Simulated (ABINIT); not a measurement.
# PbSe (Clausthalite): G0W0 with and without spin-orbit coupling

Aim: spinor G0W0 for PbSe (Clausthalite) beside the scalar-relativistic result.

Program: ABINIT 10.8.3. Level of theory: PBE and many-body steps on it, plane waves. Results are calculated unless marked as measured.

### 1. The starting structure

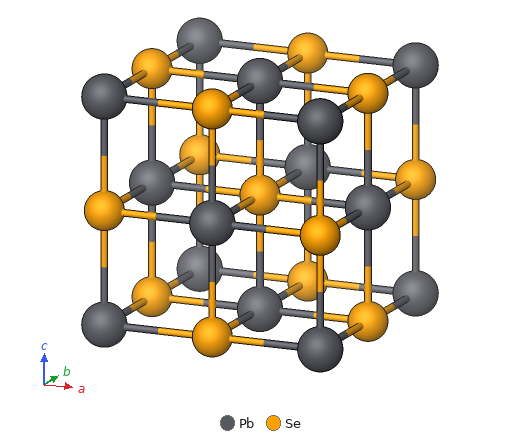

Start, viewed slightly off an axis; lead dark grey, selenium orange. This picture shows the conventional cell, with its axes. Some periodic images of atoms are drawn too.

Coordinates:

```cif
data_structure
_symmetry_space_group_name_H-M 'P 1'
_symmetry_Int_Tables_number 1
_cell_length_a 4.3284
_cell_length_b 4.3284
_cell_length_c 4.3284
_cell_angle_alpha 60.000
_cell_angle_beta 60.000
_cell_angle_gamma 60.000
_cell_volume 57.34
loop_
_atom_site_label
_atom_site_type_symbol
_atom_site_fract_x
_atom_site_fract_y
_atom_site_fract_z
_atom_site_occupancy
Pb1 Pb 0.00000 0.00000 0.00000 1
Se2 Se 0.50000 0.50000 0.50000 1
```

The cell and positions come from the Crystallography Open Database and are kept as given unless a step says otherwise. Spin-orbit coupling is left out unless a step names it.

### 2. Empty states on the mesh, 4×4×4 mesh, 112 bands

This step: ABINIT 10.8.3; DFT, PBE, plane waves, norm-conserving pseudopotentials.

The sums over transitions need many empty states on a uniform mesh; this step solves for them.

run.abi reads:

```
acell 3*1.0 Angstrom
rprim 
  -0.000000000000 3.060650000000 3.060650000000
  3.060650000000 0.000000000000 3.060650000000
  3.060650000000 3.060650000000 -0.000000000000
ntypat 2
znucl 82 34
natom 2
typat 1 2
xred 
  0.000000000000 0.000000000000 0.000000000000
  0.500000000000 0.500000000000 0.500000000000
pp_dirpath "pseudos"
pseudos "Pb.upf, Se.upf"
ecut 48
ngkpt 4 4 4
nshiftk 1
shiftk 0 0 0
kptopt 1
chksymbreak 0
iscf -2
irdden 1
istwfk *1
nband 112
nbdbuf 10
tolwfr 1e-09
nstep 60
prtvol 0
indata_prefix "in"
outdata_prefix "out"
tmpdata_prefix "tmp"
```

The run is started by

```
OMP_NUM_THREADS=1 mpirun -n 8 abinit run.abi > log
```

Numbers of over 12 decimals in the logs are rounded to 6 here.

The log of the run:

```text
.Version 10.8.3 of ABINIT. v10.8.2 released Aug 2026.

 Symmetries : space group Fm -3 m (#225); Bravais cF (face-center cubic)
[... echo of the input left out ...]
== DATASET  1 ==================================================================
-   mpi_nproc: 8, omp_nthreads: 1 (-1 if OMP is not activated)

--- !DatasetInfo
iteration_state: {dtset: 1, }
dimensions: {natom: 2, nkpt: 8, mband: 112, nsppol: 1, nspinor: 1, nspden: 1, mpw: 6183, }
cutoff_energies: {ecut:  48.0, pawecutdg:  -1.0, }
[...]
2.60995    2.60995    2.65905    2.65905    2.65905    2.67938    2.67938    2.67938
   2.71110    2.71110    2.71110    2.78315    2.78316    2.78322    2.82464    2.83368
 prteigrs : prtvol=0 or 1, do not print more k-points.

== END DATASET(S) ==============================================================
================================================================================

 -outvars: echo values of variables after computation  --------
            nband         112
             nkpt           8
          spgroup         225
 [... the other variables as echoed above ...]

 Calculation completed.
```

It took 13 s on 8 MPI ranks of AMD EPYC 9R45, shared host; peak memory 0.78 GiB; 1.8 min of CPU time.

This step gave:

| Quantity | Value |
| --- | --- |
| gap | 0.2961 eV |
| k of the valence top | 0.5, 0, 0 |
| k of the conduction bottom | 0.5, 0, 0 |
| least direct gap | 0.2961 eV |
| k points computed | 8 |
| lowest point of the top converged band, above the valence top | 62.6286 eV |

On this mesh the gap is 0.296 eV.

The density comes from a self-consistent run that is not shown.

### 3. Screening, 4×4×4 mesh, 102 bands, screening to 119.7 eV

The RPA dielectric matrix is built and inverted for each q.

This step: RPA screening on PBE, plane waves, norm-conserving pseudopotentials.

Changes to run.abi since step 2:

```diff
@@ -20,10 +20,11 @@
 chksymbreak 0
-iscf -2
-irdden 1
 istwfk *1
-nband 112
-nbdbuf 10
-tolwfr 1e-09
-nstep 60
-prtvol 0
+occopt 1
+irdwfk 1
+optdriver 3
+nband 102
+ecuteps 4.4
+inclvkb 0
+awtr 1
+symchi 1
 indata_prefix "in"
```

The log of the run:

```text
.Version 10.8.3 of ABINIT. v10.8.2 released Aug 2026.

 Symmetries : space group Fm -3 m (#225); Bravais cF (face-center cubic)
[... echo of the input left out ...]
== DATASET  1 ==================================================================
-   mpi_nproc: 8, omp_nthreads: 1 (-1 if OMP is not activated)

--- !DatasetInfo
iteration_state: {dtset: 1, }
dimensions: {natom: 2, nkpt: 8, mband: 102, nsppol: 1, nspinor: 1, nspden: 1, mpw: 6183, }
cutoff_energies: {ecut:  48.0, pawecutdg:  -1.0, }
electrons: {nelect:   4.60000000E+01, charge:   0.00000000E+00, occopt:   1.00000000E+00, tsmear:   1.00000000E-02, }

 SCREENING: Calculation of the susceptibility and dielectric matrices

 Based on a program developped by R.W. Godby, V. Olevano, G. Onida, and L. Reining.
 Incorporated in ABINIT by V. Olevano, G.-M. Rignanese, and M. Torrent.
.Using double precision arithmetic ; gwpc =  8

[... cell and pseudopotentials left out ...]
--------------------------------------------------------------------------------

 ==== K-mesh for the wavefunctions ====
 Number of points in the irreducible wedge :     8
[... list of points left out ...]
 Together with 48 symmetry operations and time-reversal symmetry
 yields    64 points in the full Brillouin Zone.

 ==== Q-mesh for the screening function ====
 Number of points in the irreducible wedge :     8
[... list of points left out ...]
 Together with 48 symmetry operations and time-reversal symmetry
 yields    64 points in the full Brillouin Zone.

 setmesh: FFT mesh size selected  =    36x   36x   36
          total number of points  =        46656

 vcoul_init : cutoff-mode = AUXILIARY_FUNCTION
 q-points for optical limit:   1
     1)      0.000010    0.000020    0.000030

- screening: taking advantage of time-reversal symmetry
- Maximum band index for partially occupied states nbvw = 23
- Remaining bands to be divided among processors   nbcw = 79
- Number of bands treated by each node ~9

 Number of electrons calculated from density =   46.0000; Expected =   46.0000
 average of density, n =  0.118875
 r_s =    1.2617
 omega_plasma =   33.2584 [eV]

 calculating chi0 at frequencies [eV] :
  1    0.000000E+00    0.000000E+00
  2    0.000000E+00    3.325835E+01

--------------------------------------------------------------------------------
  q-point number  1        q = ( 0.000000, 0.000000, 0.000000) [r.l.u.]
--------------------------------------------------------------------------------
[... chi0 elements left out ...]
 For q-point:  0.000010 0.000020 0.000030
  dielectric constant = 114.2450
  dielectric constant without local fields = 124.6499

  Average fulfillment of the sum rule on Im[epsilon] for q-point    1 :     46.55  [%]
[... wings left out ...]
  q-point number  2        q = ( 0.250000, 0.000000, 0.000000) [r.l.u.]
--------------------------------------------------------------------------------
[... chi0 elements left out ...]
  Average fulfillment of the sum rule on Im[epsilon] for q-point    2 :     56.80  [%]

 [... 6 further q-points ...]
```

It took 13 s on 8 MPI ranks; peak memory 2.5 GiB; 1.8 min of CPU time.

This step gave:

```yaml
eps_infinity_with_local_fields_on_this_mesh_along_the_program_s_q_direction: 114.2
the_same_without_local_fields: 124.6
plasma_frequency: 33.26 eV
plane_waves_in_the_screening_matrix: 169
```

Local fields lower ε∞ by 8 %. The value itself is an artefact of the mesh, where one narrow direct gap carries too much weight.

### 4. Scalar-relativistic

The self-energy is evaluated for the states that the input lists, and the levels follow from it, in one-shot runs by the linearised quasiparticle equation.

This step: G0W0 on PBE, plane waves, norm-conserving pseudopotentials.

Changes to run.abi since step 3:

```diff
@@ -23,8 +23,17 @@
 irdwfk 1
-optdriver 3
+optdriver 4
 nband 102
+gwcalctyp 0
+ecutsigx 48
+symsigma 1
+nkptgw 2
+kptgw 
+  0.5000000000 0.0000000000 0.0000000000
+  0.0000000000 0.0000000000 0.0000000000
+bdgw 
+  21 26
+  21 26
 ecuteps 4.4
-inclvkb 0
-awtr 1
-symchi 1
+irdscr 1
+ppmodel 1
 indata_prefix "in"
```

The log of the run:

```text
.Version 10.8.3 of ABINIT. v10.8.2 released Aug 2026.

 Symmetries : space group Fm -3 m (#225); Bravais cF (face-center cubic)
[... echo of the input left out ...]
== DATASET  1 ==================================================================
-   mpi_nproc: 8, omp_nthreads: 1 (-1 if OMP is not activated)

--- !DatasetInfo
iteration_state: {dtset: 1, }
dimensions: {natom: 2, nkpt: 8, mband: 102, nsppol: 1, nspinor: 1, nspden: 1, mpw: 6183, }
cutoff_energies: {ecut:  48.0, pawecutdg:  -1.0, }
electrons: {nelect:   4.60000000E+01, charge:   0.00000000E+00, occopt:   1.00000000E+00, tsmear:   1.00000000E-02, }

 SIGMA: Calculation of the GW corrections

 Based on a program developped by R.W. Godby, V. Olevano, G. Onida, and L. Reining.
 Incorporated in ABINIT by V. Olevano, G.-M. Rignanese, and M. Torrent.
.Using double precision arithmetic ; gwpc =  8

[... cell and pseudopotentials left out ...]
--------------------------------------------------------------------------------

 ==== K-mesh for the wavefunctions ====
 Number of points in the irreducible wedge :     8
[... list of points left out ...]
 Together with 48 symmetry operations and time-reversal symmetry
 yields    64 points in the full Brillouin Zone.

 ==== Q-mesh for screening function ====
 Number of points in the irreducible wedge :     8
[... list of points left out ...]
 Together with 48 symmetry operations and time-reversal symmetry
 yields    64 points in the full Brillouin Zone.

 vcoul_init : cutoff-mode = AUXILIARY_FUNCTION
 q-points for optical limit:   1
     1)      0.000010    0.000020    0.000030
 setmesh: FFT mesh size selected  =    54x   54x   54
          total number of points  =       157464

 Number of electrons calculated from density =   46.0000; Expected =   46.0000
 average of density, n =  0.118875
 r_s =    1.2617
 omega_plasma =   33.2584 [eV]

 === KS Band Gaps ===
  >>>> For spin  1
   Minimum direct gap =   0.2959 [eV], located at k-point      :   0.5000  0.0000  0.0000
   Fundamental gap    =   0.2959 [eV], Top of valence bands at :   0.5000  0.0000  0.0000
                                       Bottom of conduction at :   0.5000  0.0000  0.0000
 SIGMA fundamental parameters:
 PLASMON POLE MODEL  1
 number of plane-waves for SigmaX                 6183
 number of plane-waves for SigmaC and W            169
 number of plane-waves for wavefunctions          6183
 number of bands                                   102
 number of independent spin polarizations            1
 number of spinorial components                      1
 number of k-points in IBZ                           8
 number of q-points in IBZ                           8
 number of symmetry operations                      48
 number of k-points in BZ                           64
 number of q-points in BZ                           64
 number of frequencies for dSigma/dE                 9
 frequency step for dSigma/dE [eV]                0.25
 number of omega for Sigma on real axis              0
 max omega for Sigma on real axis  [eV]           0.00
 zcut for avoiding poles [eV]                     0.10

 EPSILON^-1 parameters (SCR file):
 dimension of the eps^-1 matrix on file            169
 dimension of the eps^-1 matrix used               169
 number of plane-waves for wavefunctions          6183
 number of bands                                   102
 number of q-points in IBZ                           8
 number of frequencies                               2
 number of real frequencies                          1
 number of imag frequencies                          1

 matrix elements of self-energy operator (all in [eV])

 Perturbative Calculation

--- !SelfEnergy_ee
iteration_state: {dtset: 1, }
kpoint     : [   0.500,    0.000,    0.000, ]
spin       : 1
KS_gap     :    0.296
QP_gap     :    0.276
Delta_QP_KS:   -0.020
data: !SigmaeeData |
     Band     E0 <VxcDFT>   SigX SigC(E0)      Z dSigC/dE  Sig(E)    E-E0       E
       21   5.727 -13.877 -16.260   2.023   0.788  -0.269 -14.161  -0.284   5.443
       22   5.727 -13.877 -16.260   2.023   0.788  -0.269 -14.161  -0.284   5.443
       23   7.196 -14.437 -15.504   0.991   0.800  -0.250 -14.498  -0.061   7.135
       24   7.492 -10.428  -7.248  -3.279   0.815  -0.228 -10.509  -0.081   7.411
       25   8.899 -10.877  -7.330  -3.475   0.813  -0.230 -10.818   0.059   8.958
       26   8.899 -10.877  -7.330  -3.475   0.813  -0.230 -10.818   0.059   8.958

--- !SelfEnergy_ee
iteration_state: {dtset: 1, }
kpoint     : [   0.000,    0.000,    0.000, ]
spin       : 1
KS_gap     :    6.592
QP_gap     :    7.177
Delta_QP_KS:    0.585
data: !SigmaeeData |
     Band     E0 <VxcDFT>   SigX SigC(E0)      Z dSigC/dE  Sig(E)    E-E0       E
[...]
24  11.911 -12.072  -7.231  -4.489   0.795  -0.257 -11.792   0.280  12.191
       25  11.911 -12.072  -7.231  -4.489   0.795  -0.257 -11.792   0.280  12.191
       26  11.911 -12.072  -7.231  -4.489   0.795  -0.257 -11.792   0.280  12.191

== END DATASET(S) ==============================================================
================================================================================

 -outvars: echo values of variables after computation  --------
           etotal      0.0000000000E+00
            nband         102
             nkpt           8
          spgroup         225
 [... the other variables as echoed above ...]

 Calculation completed.
```

Run time: 4.8 s. Hardware: 8 MPI ranks; peak memory 1.9 GiB.

This step gave:

| Quantity | Value |
| --- | --- |
| G0W0 gap on the points computed | 0.2760 eV |
| starting gap on the mesh | 0.2961 eV |
| k of the valence top | 0.5, 0, 0 |
| k of the conduction bottom | 0.5, 0, 0 |
| Z at the valence top | 0.8 |
| Z at the conduction bottom | 0.815 |
| least direct G0W0 gap on the computed points | 0.2760 eV |

The gap on the mesh goes from 0.30 eV to 0.28 eV, a correction of −0.02 eV.

### 5. Empty states on the mesh, 4×4×4 mesh, 224 bands

This step: DFT, PBE with spin-orbit coupling, plane waves, norm-conserving pseudopotentials.

Changes to run.abi since step 4:

```diff
@@ -15,2 +15,3 @@
 ecut 48
+nspinor 2
 ngkpt 4 4 4
@@ -20,20 +21,10 @@
 chksymbreak 0
+iscf -2
+irdden 1
 istwfk *1
-occopt 1
-irdwfk 1
-optdriver 4
-nband 102
-gwcalctyp 0
-ecutsigx 48
-symsigma 1
-nkptgw 2
-kptgw 
-  0.5000000000 0.0000000000 0.0000000000
-  0.0000000000 0.0000000000 0.0000000000
-bdgw 
-  21 26
-  21 26
-ecuteps 4.4
-irdscr 1
-ppmodel 1
+nband 224
+nbdbuf 20
+tolwfr 1e-09
+nstep 60
+prtvol 0
 indata_prefix "in"
```

The log of the run:

```text
.Version 10.8.3 of ABINIT. v10.8.2 released Aug 2026.

 Symmetries : space group Fm -3 m (#225); Bravais cF (face-center cubic)
[... echo of the input left out ...]
== DATASET  1 ==================================================================
-   mpi_nproc: 8, omp_nthreads: 1 (-1 if OMP is not activated)

--- !DatasetInfo
iteration_state: {dtset: 1, }
dimensions: {natom: 2, nkpt: 8, mband: 224, nsppol: 1, nspinor: 2, nspden: 1, mpw: 6183, }
cutoff_energies: {ecut:  48.0, pawecutdg:  -1.0, }
[...]
2.71106    2.71106    2.71106    2.71106    2.71106    2.71106    2.78045    2.78046
   2.78359    2.78360    2.78360    2.78362    2.82454    2.82472    2.82817    2.83635
 prteigrs : prtvol=0 or 1, do not print more k-points.

== END DATASET(S) ==============================================================
================================================================================

 -outvars: echo values of variables after computation  --------
            nband         224
             nkpt           8
          spgroup         225
 [... the other variables as echoed above ...]

 Calculation completed.
```

Wall time 1.8 min (8 MPI ranks); peak memory 1 GiB; 15 min of CPU time.

This step gave:

```
gap                                                           : 0.1717 eV
k of the valence top                                          : 0.5, 0, 0
k of the conduction bottom                                    : 0.5, 0, 0
least direct gap                                              : 0.1717 eV
k points computed                                             : 8
lowest point of the top converged band, above the valence top : 62.5489 eV
```

On this mesh the gap is 0.172 eV.

The density comes from a self-consistent run that is not shown, made with spin-orbit coupling and fully relativistic files.

### 6. Screening, 4×4×4 mesh, 204 bands, screening to 119.7 eV

This step: RPA screening on PBE with spin-orbit coupling, plane waves, norm-conserving pseudopotentials.

Changes to run.abi since step 5:

```diff
@@ -21,10 +21,11 @@
 chksymbreak 0
-iscf -2
-irdden 1
 istwfk *1
-nband 224
-nbdbuf 20
-tolwfr 1e-09
-nstep 60
-prtvol 0
+occopt 1
+irdwfk 1
+optdriver 3
+nband 204
+ecuteps 4.4
+inclvkb 0
+awtr 1
+symchi 1
 indata_prefix "in"
```

The log of the run:

```text
.Version 10.8.3 of ABINIT. v10.8.2 released Aug 2026.

 Symmetries : space group Fm -3 m (#225); Bravais cF (face-center cubic)
[... echo of the input left out ...]
== DATASET  1 ==================================================================
-   mpi_nproc: 8, omp_nthreads: 1 (-1 if OMP is not activated)

--- !DatasetInfo
iteration_state: {dtset: 1, }
dimensions: {natom: 2, nkpt: 8, mband: 204, nsppol: 1, nspinor: 2, nspden: 1, mpw: 6183, }
cutoff_energies: {ecut:  48.0, pawecutdg:  -1.0, }
electrons: {nelect:   4.60000000E+01, charge:   0.00000000E+00, occopt:   1.00000000E+00, tsmear:   1.00000000E-02, }

 SCREENING: Calculation of the susceptibility and dielectric matrices

 Based on a program developped by R.W. Godby, V. Olevano, G. Onida, and L. Reining.
 Incorporated in ABINIT by V. Olevano, G.-M. Rignanese, and M. Torrent.
.Using double precision arithmetic ; gwpc =  8

[... cell and pseudopotentials left out ...]
--------------------------------------------------------------------------------

 ==== K-mesh for the wavefunctions ====
 Number of points in the irreducible wedge :     8
[... list of points left out ...]
 Together with 48 symmetry operations and time-reversal symmetry
 yields    64 points in the full Brillouin Zone.

 ==== Q-mesh for the screening function ====
 Number of points in the irreducible wedge :     8
[... list of points left out ...]
 Together with 48 symmetry operations and time-reversal symmetry
 yields    64 points in the full Brillouin Zone.

 setmesh: FFT mesh size selected  =    36x   36x   36
          total number of points  =        46656

 vcoul_init : cutoff-mode = AUXILIARY_FUNCTION
 q-points for optical limit:   1
     1)      0.000010    0.000020    0.000030

- screening: taking advantage of time-reversal symmetry
- Maximum band index for partially occupied states nbvw = 46
- Remaining bands to be divided among processors   nbcw = 158
- Number of bands treated by each node ~19

 Number of electrons calculated from density =   46.0000; Expected =   46.0000
 average of density, n =  0.118875
 r_s =    1.2617
 omega_plasma =   33.2584 [eV]

 calculating chi0 at frequencies [eV] :
  1    0.000000E+00    0.000000E+00
  2    0.000000E+00    3.325835E+01

--------------------------------------------------------------------------------
  q-point number  1        q = ( 0.000000, 0.000000, 0.000000) [r.l.u.]
--------------------------------------------------------------------------------
[... chi0 elements left out ...]
 For q-point:  0.000010 0.000020 0.000030
  dielectric constant =   1.36678E+03
  dielectric constant without local fields =   1.44239E+03

  Average fulfillment of the sum rule on Im[epsilon] for q-point    1 :     46.83  [%]
[... wings left out ...]
  q-point number  2        q = ( 0.250000, 0.000000, 0.000000) [r.l.u.]
--------------------------------------------------------------------------------
[... chi0 elements left out ...]
  Average fulfillment of the sum rule on Im[epsilon] for q-point    2 :     58.63  [%]

 [... 6 further q-points ...]
```

It took 2.3 min on 8 MPI ranks; peak memory 7.6 GiB.

Numbers from this step:

```yaml
eps_infinity_with_local_fields_on_this_mesh_along_the_program_s_q_direction: 1367
the_same_without_local_fields: 1442
plasma_frequency: 33.26 eV
plane_waves_in_the_screening_matrix: 169
```

(Continued in part 2 of 2.)

[Paths, hosts, dates, memory and timing lines, banners, echoed tables and standing remarks are left out of the program output.]

[Logs are printed without paths, hosts, clocks, repeated set-up lines and the standing remarks that a program may print on its own settings, such as how far it seeks lower states.]

[Runs of the session that timed out or met a known fault of the program may be left out.]

[Hosts, paths, dates, database ids (printed as entryN), source tags and the programs' standing remarks are cut or masked in the printed files.]

[G0W0 gaps are taken among the corrected bands and points alone; a level outside them can change the order at an edge.]

[Where the unnamed code stands beside ABINIT at settings called matched, ABINIT's density can come from a denser mesh and the files from another edition; pairs whose starting gaps differed by over 0.03 eV were left out, so agreement reads better than it is.]
